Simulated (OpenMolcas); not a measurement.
# Multiconfigurational calculation, with input and output: Ir²⁺

System: Ir²⁺.
Method: state-averaged SS-CASPT2, IPEA shift 0.6, closed shells 4f 5s 5p correlated, active space 7 electrons in the shell 5d, basis ANO-RCC-VQZP, DKH3 scalar Hamiltonian, spin-orbit coupling by RASSI with atomic mean-field integrals (OpenMolcas).

**The input**
```
&GATEWAY
Coord
1

Ir 0.0 0.0 0.0
Basis=ANO-RCC-VQZP
Group=XYZ
NoMove
AngMom=0.0 0.0 0.0
AMFI
&SEWARD
Relativistic=R03O02
&RASSCF
FileOrb=start.orb
Symmetry=1
Spin=4
nActEl=7 0 0
Inactive=15 19
Ras2=5 0
CIRoot=10 10 1
SDav=10
CIMx=300
Iter=120 100
PrWF=0.3
OrbListing=Nothing
MaxOrb=0
Atom
>>> COPY $Project.JobIph JOB001
&RASSCF
FileOrb=start.orb
Symmetry=1
Spin=2
nActEl=7 0 0
Inactive=15 19
Ras2=5 0
CIRoot=40 40 1
SDav=40
CIMx=300
Iter=120 100
PrWF=0.3
OrbListing=Nothing
MaxOrb=0
Atom
CIOnly
>>> COPY $Project.JobIph JOB002
&RASSI
NrOfJobIphs=2 10 40
1 2 3 4 5 6 7 8 9 10
1 2 3 4 5 6 7 8 9 10 11 12 13 14 15 16 17 18 19 20 21 22 23 24 25 26 27
28 29 30 31 32 33 34 35 36 37 38 39 40
IphNames
JOB001
JOB002
EJob
SpinOrbit
DIPRint=1.0
SOCoupling=1000.0
Subsets=2
MEES
Property=10
'ANGMOM' 1 'ANGMOM' 2 'ANGMOM' 3 'MLTPL  1' 1 'MLTPL  1' 2 'MLTPL  1' 3
'AMFI' 1 'AMFI' 2 'AMFI' 3 'MLTPL  2' 6
SOProperty=3
'ANGMOM' 1 'ANGMOM' 2 'ANGMOM' 3
>>> COPY JOB001 $Project.JobIph
&CASPT2
Multistate=10 1 2 3 4 5 6 7 8 9 10
NoMult
Frozen=14 9
IPEA=0.6
MaxIter=60
WThr=0.0 0.3 0.05
PrWF=0.5
NoMix
>>> COPY JOB002 $Project.JobIph
&CASPT2
Multistate=40 1 2 3 4 5 6 7 8 9 10 11 12 13 14 15 16 17 18 19 20 21 22
23 24 25 26 27 28 29 30 31 32 33 34 35 36 37 38 39 40
NoMult
Frozen=14 9
IPEA=0.6
MaxIter=60
WThr=0.0 0.3 0.05
PrWF=0.5
NoMix
```

The file start.orb holds starting orbitals from an earlier step. A driver script formed the levels outside the program, from RASSI's spin-orbit matrix and the CASPT2 energies (for multi-state variants, the effective Hamiltonian), averaged over the components of each term or state. The log and the time are those of the CASPT2 step.

Hardware: 1 CPU thread, shared host.

Run as:
```bash
OMP_NUM_THREADS=1 MOLCAS_MEM=2252 MOLCAS_PROJECT=a pymolcas a.inp > a.log  # once for each step of the input, in one work folder
```

**Output (extracts)**
```
--- CASPT2 ---
Orbital specifications:
      -----------------------

      Symmetry species                           1   2
                                                ag  au
      Frozen orbitals                           14   9
      Inactive orbitals                          1  10
      Active orbitals                            5   0
      Secondary orbitals                        37  44
      Deleted orbitals                           0   0
      Number of basis functions                 57  63
Type of calculation                        SS-CASPT2
      Fock operator                              state-specific
      IPEA shift                                 0.60
      Real shift                                 0.00
      Imaginary shift                            0.00
      The input orbitals will be transformed to quasi-canonical
Reference energy:      -17827.4131993988
      E2 (Non-variational):      -0.7949427875
      E2 (Variational):          -0.7949427843
      Total energy:          -17828.2081421831
      Residual norm:              0.0000000385
      Reference weight:           0.91042
      Contributions to the CASPT2 correlation energy
      Active & Virtual Only:         -0.1500280961
      One Inactive Excited:          -0.2791998277
      Two Inactive Excited:          -0.3657148637
Reference energy:      -17827.4131993987
      E2 (Non-variational):      -0.7954659581
      E2 (Variational):          -0.7954659546
      Total energy:          -17828.2086653533
      Residual norm:              0.0000000434
      Reference weight:           0.91012
      Contributions to the CASPT2 correlation energy
      Active & Virtual Only:         -0.1502988175
      One Inactive Excited:          -0.2794654693
      Two Inactive Excited:          -0.3657016712
::    CASPT2 Root  1     Total energy: -17828.20814218
::    CASPT2 Root  2     Total energy: -17828.20866535
::    CASPT2 Root  3     Total energy: -17828.20982766
::    CASPT2 Root  4     Total energy: -17828.20895938
::    CASPT2 Root  5     Total energy: -17828.20946142
::    CASPT2 Root  6     Total energy: -17828.20891559
::    CASPT2 Root  7     Total energy: -17828.20819832
::    CASPT2 Root  8     Total energy: -17828.16578001
::    CASPT2 Root  9     Total energy: -17828.16578005
::    CASPT2 Root 10     Total energy: -17828.16577999
--- CASPT2 ---
Orbital specifications:
      -----------------------

      Symmetry species                           1   2
                                                ag  au
      Frozen orbitals                           14   9
      Inactive orbitals                          1  10
      Active orbitals                            5   0
      Secondary orbitals                        37  44
      Deleted orbitals                           0   0
      Number of basis functions                 57  63
Type of calculation                        SS-CASPT2
      Fock operator                              state-specific
      IPEA shift                                 0.60
      Real shift                                 0.00
      Imaginary shift                            0.00
      The input orbitals will be transformed to quasi-canonical
Reference energy:      -17827.3519775071
      E2 (Non-variational):      -0.8013799915
      E2 (Variational):          -0.8013799901
      Total energy:          -17828.1533574971
      Residual norm:              0.0000000322
      Reference weight:           0.90940
      Contributions to the CASPT2 correlation energy
      Active & Virtual Only:         -0.1559908573
      One Inactive Excited:          -0.2784505213
      Two Inactive Excited:          -0.3669386129
Reference energy:      -17827.3519775071
      E2 (Non-variational):      -0.8014925645
      E2 (Variational):          -0.8014925630
      Total energy:          -17828.1534700701
      Residual norm:              0.0000000299
      Reference weight:           0.90943
      Contributions to the CASPT2 correlation energy
      Active & Virtual Only:         -0.1559747827
      One Inactive Excited:          -0.2785822875
      Two Inactive Excited:          -0.3669354943
::    CASPT2 Root  1     Total energy: -17828.15335750
::    CASPT2 Root  2     Total energy: -17828.15347007
::    CASPT2 Root  3     Total energy: -17828.15345497
::    CASPT2 Root  4     Total energy: -17828.15337995
::    CASPT2 Root  5     Total energy: -17828.15319528
::    CASPT2 Root  6     Total energy: -17828.15349515
::    CASPT2 Root  7     Total energy: -17828.15351725
::    CASPT2 Root  8     Total energy: -17828.15351381
::    CASPT2 Root  9     Total energy: -17828.15366877
::    CASPT2 Root 10     Total energy: -17828.13721985
::    CASPT2 Root 11     Total energy: -17828.13735118
::    CASPT2 Root 12     Total energy: -17828.13766159
::    CASPT2 Root 13     Total energy: -17828.13807031
::    CASPT2 Root 14     Total energy: -17828.13746206
::    CASPT2 Root 15     Total energy: -17828.13775391
::    CASPT2 Root 16     Total energy: -17828.13777491
::    CASPT2 Root 17     Total energy: -17828.14000063
::    CASPT2 Root 18     Total energy: -17828.13898330
::    CASPT2 Root 19     Total energy: -17828.13849052
::    CASPT2 Root 20     Total energy: -17828.13876337
::    CASPT2 Root 21     Total energy: -17828.13904942
::    CASPT2 Root 22     Total energy: -17828.13927505
::    CASPT2 Root 23     Total energy: -17828.13909508
::    CASPT2 Root 24     Total energy: -17828.13343863
::    CASPT2 Root 25     Total energy: -17828.13336359
::    CASPT2 Root 26     Total energy: -17828.13348262
::    CASPT2 Root 27     Total energy: -17828.13332399
::    CASPT2 Root 28     Total energy: -17828.13442919
::    CASPT2 Root 29     Total energy: -17828.09679506
::    CASPT2 Root 30     Total energy: -17828.09705309
```

**Spin-orbit levels, grouped by J and assigned**

| Configuration | Level | E (cm⁻¹) | LS purity (%) | Landé g |
| --- | --- | --- | --- | --- |
| 5d⁷ | ⁴F₉/₂ | 0 | 87 | 1.303 |
| 5d⁷ | ⁴F₇/₂ | 7,657 | 96 | 1.227 |
| 5d⁷ | ⁴F₅/₂ | 9,395 | 66 | 1.117 |
| 5d⁷ | J = 3/2 (even, mixed) | 9,588 | 31 | 0.994 |
| 5d⁷ | J = 3/2 (even, mixed) | 13,770 | 44 | 1.049 |
| 5d⁷ | ⁴P₅/₂ | 14,750 | 81 | 1.495 |
| 5d⁷ | ²G₉/₂ | 16,620 | 61 | 1.083 |
| 5d⁷ | ⁴P₁/₂ | 18,170 | 73 | 2.134 |
| 5d⁷ | ²H₁₁/₂ | 21,910 | 100 | 1.091 |
| 5d⁷ | ²G₇/₂ | 22,610 | 86 | 0.927 |
| 5d⁷ | J = 3/2 (even, mixed) | 24,840 | 38 | 1.215 |
| 5d⁷ | ²D₅/₂ | 25,640 | 74 | 1.196 |
| 5d⁷ | ²P₁/₂ | 29,420 | 73 | 1.203 |
| 5d⁷ | ²H₉/₂ | 30,250 | 72 | 0.969 |
| 5d⁷ | ²F₅/₂ | 30,480 | 88 | 0.898 |
| 5d⁷ | ²F₇/₂ | 35,650 | 88 | 1.117 |
| 5d⁷ | J = 3/2 (even, mixed) | 35,940 | 43 | 0.993 |
| 5d⁷ | ²D₃/₂ | 48,160 | 83 | 0.815 |
| 5d⁷ | ²D₅/₂ | 51,280 | 89 | 1.181 |

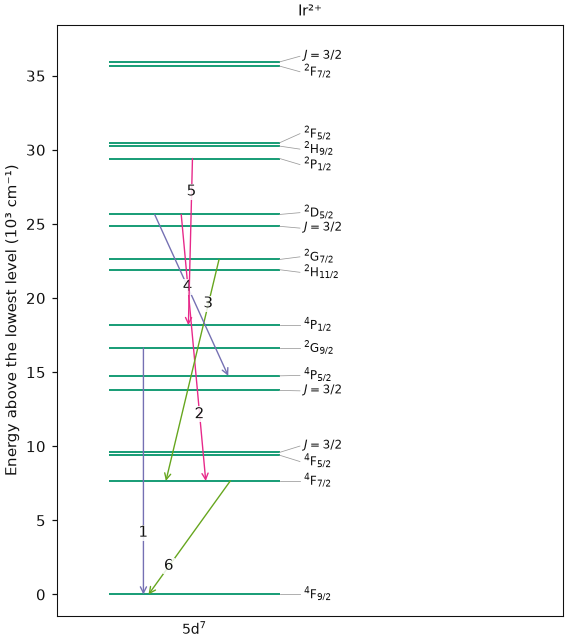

*Levels of Ir²⁺ (iridium, Z = 77) with 6 numbered transitions. Rates are at computed energies.*

```csv
No.,Upper,Lower,Type,λ (vacuum),A (s⁻¹)
1,5d⁷ ²G₉/₂,5d⁷ ⁴F₉/₂,M1,602 nm,20
2,5d⁷ ²D₅/₂,5d⁷ ⁴F₇/₂,M1,556 nm,52
3,5d⁷ ²G₇/₂,5d⁷ ⁴F₇/₂,M1,669 nm,4.4
4,5d⁷ ²D₅/₂,5d⁷ ⁴P₅/₂,M1,918 nm,4.9
5,5d⁷ ²P₁/₂,5d⁷ ⁴P₁/₂,M1,889 nm,23
6,5d⁷ ⁴F₇/₂,5d⁷ ⁴F₉/₂,M1,1310 nm,14
```

Line 2 has the largest rate; it falls in the visible region.

**Key numbers**

```tsv
quantity	value
outcome	converged; degenerate states are split by up to 437 cm⁻¹
lowest level	5d⁷ ⁴F₉/₂
first excited level	5d⁷ ⁴F₇/₂, 7,657 cm⁻¹
energy of the lowest spin-free term	−17828.20888 hartree
energy of the lowest spin-orbit level	−17828.24713 hartree
CASPT2 correlation energy	−0.7957 hartree
largest spread among components of a term	436.6 cm⁻¹
lowest reference weight	0.900
wall time	38 s
```

**Notes**

The components of ²H, which symmetry makes degenerate, are split by 437 cm⁻¹ in CASPT2, and those of 6 more by over 50 cm⁻¹. This is an artefact; the levels of such states rest on averages and are uncertain by about as much. To bear in mind: only configurations of the active space are included.
